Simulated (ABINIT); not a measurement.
# CdSe (F-43m): a self-consistent loop beyond G0W0, cycle by cycle, part 3 of 3

Aim: iterate the self-energy on CdSe (F-43m) and follow the gap from cycle to cycle.

ABINIT 10.8.3; PBE and many-body steps on it, plane waves. Known limits of the many-body steps: not at the basis limit; mesh may overstate the screening; no spin-orbit coupling; coarse k mesh.

So far. Step 10 (evGW, cycle 1): Against G0W0 in ABINIT (4×4×4 mesh, 173 bands, screening to 163.3 eV, Godby-Needs plasmon pole), the gap moves by +0.262 eV. Step 13 (evGW, cycle 2): Against the cycle before, the gap moves by +0.017 eV.

### Step 14. Screening, 4×4×4 mesh, 173 bands, screening to 163.3 eV

This step: RPA screening on PBE, plane waves, norm-conserving pseudopotentials.

The input, run.abi:

```
acell 3*1.0 Angstrom
rprim 
  -0.000000000000 3.070271198600 3.070271198600
  3.070271198600 -0.000000000000 3.070271198600
  3.070271198600 3.070271198600 0.000000000000
ntypat 2
znucl 48 34
natom 2
typat 1 2
xred 
  0.000000000000 0.000000000000 0.000000000000
  0.750000000000 0.750000000000 0.750000000000
pp_dirpath "pseudos"
pseudos "Cd.upf, Se.upf"
ecut 48
ngkpt 4 4 4
nshiftk 1
shiftk 0 0 0
kptopt 1
chksymbreak 0
istwfk *1
occopt 1
irdwfk 1
optdriver 3
nband 173
ecuteps 6
inclvkb 2
awtr 1
symchi 1
gwcalctyp 10
mbpt_sciss 1.147 eV
nqptdm 1
qptdm 
  0 0 0
indata_prefix "in"
outdata_prefix "out"
tmpdata_prefix "tmp"
```

Started as:

```console
OMP_NUM_THREADS=1 mpirun -n 8 abinit run.abi > log
```

Numbers of over 12 decimals in the logs are rounded to 6 here.

The log of the run:

```text
.Version 10.8.3 of ABINIT. v10.8.2 released Aug 2026.

 Symmetries : space group F-4 3 m (#216); Bravais cF (face-center cubic)
[... echo of the input left out ...]
== DATASET  1 ==================================================================
-   mpi_nproc: 8, omp_nthreads: 1 (-1 if OMP is not activated)

--- !DatasetInfo
iteration_state: {dtset: 1, }
dimensions: {natom: 2, nkpt: 8, mband: 173, nsppol: 1, nspinor: 1, nspden: 1, mpw: 6230, }
cutoff_energies: {ecut:  48.0, pawecutdg:  -1.0, }
[...]
[... chi0 elements left out ...]
 For q-point:  0.000010 0.000020 0.000030
  dielectric constant =  20.3842
  dielectric constant without local fields =  21.1035

  Average fulfillment of the sum rule on Im[epsilon] for q-point    1 :     56.05  [%]
[... wings left out ...]
== END DATASET(S) ==============================================================
================================================================================

 -outvars: echo values of variables after computation  --------
           etotal      0.0000000000E+00
            nband         173
             nkpt           8
          spgroup         216
 [... the other variables as echoed above ...]

 Calculation completed.
```

Elapsed: 18 s, on 8 MPI ranks of Intel Xeon Platinum 8259CL at 2.50GHz (Skylake/Cascade Lake), shared host; peak memory 2.8 GiB; 2.3 min of CPU time.

This step gave:

```
ε∞ with local fields, on this mesh, along the program's q direction : 20.38
the same without local fields                                       : 21.10
plasma frequency                                                    : 32.37 eV
plane waves in the screening matrix                                 : 283
```

This screening uses the functional's bands under a rigid shift, the mean opening of the cycle before.

### Step 15. Screening, 4×4×4 mesh, 173 bands, screening to 163.3 eV

This step: RPA screening on PBE from quasiparticle energies, plane waves, norm-conserving pseudopotentials.

Edit run.abi of step 14 so:

```diff
@@ -29,7 +29,13 @@
 symchi 1
+irdqps 1
 gwcalctyp 10
-mbpt_sciss 1.147 eV
-nqptdm 1
+nqptdm 7
 qptdm 
-  0 0 0
+  0.2500000000 0.0000000000 0.0000000000
+  0.5000000000 0.0000000000 0.0000000000
+  0.2500000000 0.2500000000 0.0000000000
+  0.5000000000 0.2500000000 0.0000000000
+  -0.2500000000 0.2500000000 0.0000000000
+  0.5000000000 0.5000000000 0.0000000000
+  -0.2500000000 0.5000000000 0.2500000000
 indata_prefix "in"
```

The input, mrgscr.stdin:

```
2
merged
q0_SCR
out_SCR
1
```

Started as:

```console
OMP_NUM_THREADS=1 mpirun -n 8 abinit run.abi > log; mrgscr < mrgscr.stdin
```

The log of the run:

```text
.Version 10.8.3 of ABINIT. v10.8.2 released Aug 2026.

 Symmetries : space group F-4 3 m (#216); Bravais cF (face-center cubic)
[... echo of the input left out ...]
== DATASET  1 ==================================================================
-   mpi_nproc: 8, omp_nthreads: 1 (-1 if OMP is not activated)

--- !DatasetInfo
iteration_state: {dtset: 1, }
dimensions: {natom: 2, nkpt: 8, mband: 173, nsppol: 1, nspinor: 1, nspden: 1, mpw: 6230, }
cutoff_energies: {ecut:  48.0, pawecutdg:  -1.0, }
[...]
q-point number  1        q = ( 0.250000, 0.000000, 0.000000) [r.l.u.]
--------------------------------------------------------------------------------
[... chi0 elements left out ...]
  Average fulfillment of the sum rule on Im[epsilon] for q-point    2 :     65.71  [%]

--------------------------------------------------------------------------------
  q-point number  2        q = ( 0.500000, 0.000000, 0.000000) [r.l.u.]
--------------------------------------------------------------------------------
[... chi0 elements left out ...]
  Average fulfillment of the sum rule on Im[epsilon] for q-point    3 :     61.38  [%]

 [... 5 further q-points ...]
```

It took 2 min on 8 MPI ranks; peak memory 2.9 GiB; 16 min of CPU time.

Numbers from this step:

```
plasma frequency                    : 32.37 eV
plane waves in the screening matrix : 283
```

This screening reads the quasiparticle levels of the cycle before.

### Step 16. evGW, cycle 3

This step: evGW on PBE, plane waves, norm-conserving pseudopotentials.

Edit run.abi of step 15 so:

```diff
@@ -23,12 +23,10 @@
 irdwfk 1
-optdriver 3
+optdriver 4
 nband 173
-ecuteps 6
-inclvkb 2
-awtr 1
-symchi 1
-irdqps 1
 gwcalctyp 10
-nqptdm 7
-qptdm 
+ecutsigx 48
+symsigma 1
+nkptgw 8
+kptgw 
+  0.0000000000 0.0000000000 0.0000000000
   0.2500000000 0.0000000000 0.0000000000
@@ -40,2 +38,15 @@
   -0.2500000000 0.5000000000 0.2500000000
+bdgw 
+  15 29
+  15 29
+  15 29
+  15 29
+  15 29
+  15 29
+  15 29
+  15 29
+ecuteps 6
+irdscr 1
+ppmodel 1
+irdqps 1
 indata_prefix "in"
```

Started as:

```console
OMP_NUM_THREADS=1 mpirun -n 8 abinit run.abi > log
```

The log of the run:

```text
.Version 10.8.3 of ABINIT. v10.8.2 released Aug 2026.

 Symmetries : space group F-4 3 m (#216); Bravais cF (face-center cubic)
[... echo of the input left out ...]
== DATASET  1 ==================================================================
-   mpi_nproc: 8, omp_nthreads: 1 (-1 if OMP is not activated)

--- !DatasetInfo
iteration_state: {dtset: 1, }
dimensions: {natom: 2, nkpt: 8, mband: 173, nsppol: 1, nspinor: 1, nspden: 1, mpw: 6230, }
cutoff_energies: {ecut:  48.0, pawecutdg:  -1.0, }
[...]
.  kptgw no:  3; Maximum DeltaE = (   0.003   0.000) for band index: 15
[...]
.  kptgw no:  7; Maximum DeltaE = (   0.002   0.000) for band index: 14
.  kptgw no:  8; Maximum DeltaE = (  -0.032   0.000) for band index: 13

== END DATASET(S) ==============================================================
================================================================================

 -outvars: echo values of variables after computation  --------
           etotal      0.0000000000E+00
            nband         173
             nkpt           8
          spgroup         216
 [... the other variables as echoed above ...]

 Calculation completed.
```

The job ended after 4.9 min (8 MPI ranks; peak memory 4.6 GiB; 39 min of CPU time).

This step gave:

* quasiparticle gap on the mesh: 1.435 eV
* gap of the density functional on the mesh: 0.5472 eV
* k of the valence top: 0, 0, 0
* k of the conduction bottom: 0, 0, 0
* least direct quasiparticle gap on the computed points: 1.435 eV

Against the cycle before, the gap moves by +0.002 eV.

### Step 17. The runs together

Times are wall times on 8 MPI ranks of Intel Xeon Platinum 8259CL at 2.50GHz (Skylake/Cascade Lake), shared host, good to a factor of about two. A run's time includes the screening step that it read.

| run | mesh | bands | screening cutoff (eV) | DFT gap (eV) | gap on the mesh (eV) | direct (eV) | ε∞ used | time |
| --- | --- | --- | --- | --- | --- | --- | --- | --- |
| G0W0 | 4×4×4 | 173 | 163.3 | 0.547 | 1.154 | 1.154 | 50.86 | 2.5 min |
| evGW0, cycle 1 | 4×4×4 | 173 | 163.3 | 0.547 | 1.312 | 1.312 | 50.86 | 7.2 min |
| evGW0, cycle 2 | 4×4×4 | 173 | 163.3 | 0.547 | 1.252 | 1.252 | 50.86 | 7.3 min |
| evGW0, cycle 3 | 4×4×4 | 173 | 163.3 | 0.547 | 1.256 | 1.256 | 50.86 | 7.5 min |
| evGW, cycle 1 | 4×4×4 | 173 | 163.3 | 0.547 | 1.416 | 1.416 | 22.60 | 7.8 min |
| evGW, cycle 2 | 4×4×4 | 173 | 163.3 | 0.547 | 1.433 | 1.433 | 20.58 | 7.1 min |
| evGW, cycle 3 | 4×4×4 | 173 | 163.3 | 0.547 | 1.435 | 1.435 | 20.38 | 7.1 min |

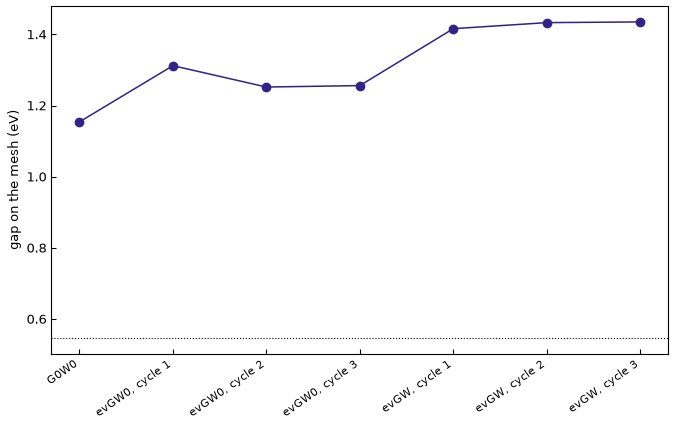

The gap through the cycles; the dotted line is the starting gap.

### Step 18. Outcome

```
G0W0           : 1.154 eV
evGW0, cycle 1 : 1.312 eV
evGW0, cycle 2 : 1.252 eV
evGW0, cycle 3 : 1.256 eV
evGW, cycle 1  : 1.416 eV
evGW, cycle 2  : 1.433 eV
evGW, cycle 3  : 1.435 eV
known limits   : not at the basis limit; mesh may overstate the screening; no spin-orbit coupling; coarse k mesh
```

**Reading.** Only the bands that the input lists are updated; the others, empty or deep, keep the functional's energies or take a rigid shift. The evGW loop starts from the last levels of evGW0, so its cycles and time come on top of those. evGW0 ends at 1.26 eV, +0.10 eV from G0W0, after 3 cycles that took 15 min beside the first screening; the last moved the gap by 0.004 eV. evGW ends at 1.44 eV, +0.28 eV from G0W0, after 3 cycles that took 22 min beside the first screening; the last moved the gap by 0.002 eV. The first cycle of evGW0 takes the full correction, without the factor Z, so it overshoots the one-shot value. Against experiment, by evGW, cycle 3: the direct gap of 1.44 eV lies −0.25 eV from the measured 1.69 ± 0.02 eV (direct, 300 K, on GaAs(100), 2010). An exciton line or allowed optical edge lies below the quasiparticle gap by the binding energy; a forbidden edge can push the onset above it. These are gaps on the mesh, at modest bands and cutoff. The calculation has static nuclei and no excitons; a measured gap holds zero-point and thermal motion, which mostly lowers it. Bands and cutoff are finite, so the gap is not at the basis limit. The miss can reach some tenths of an eV and take either sign; the mesh is an error of its own. The 4×4×4 mesh is coarse for this cell, which bears on the long-range parts of exchange and screening. For the PBE start: The RPA ε∞ on this mesh reaches over 25; with a narrow direct gap a coarse mesh can overstate it, and the correction is then too small. In the updated screening the q = 0 part is built from Kohn-Sham bands under a rigid shift, the other q from the quasiparticle levels. The many-body steps are scalar-relativistic: spin-orbit coupling is not in them.

[Paths, hosts, dates, memory and timing lines, banners, echoed tables and standing remarks are left out of the program output.]

[Logs are printed without paths, hosts, clocks, repeated set-up lines and the standing remarks that a program may print on its own settings, such as how far it seeks lower states.]

[Runs of the session that timed out or met a known fault of the program may be left out.]

[Hosts, paths, dates, database ids (printed as entryN), source tags and the programs' standing remarks are cut or masked in the printed files.]

[G0W0 gaps are taken among the corrected bands and points alone; a level outside them can change the order at an edge.]

[Where the unnamed code stands beside ABINIT at settings called matched, ABINIT's density can come from a denser mesh and the files from another edition; pairs whose starting gaps differed by over 0.03 eV were left out, so agreement reads better than it is.]
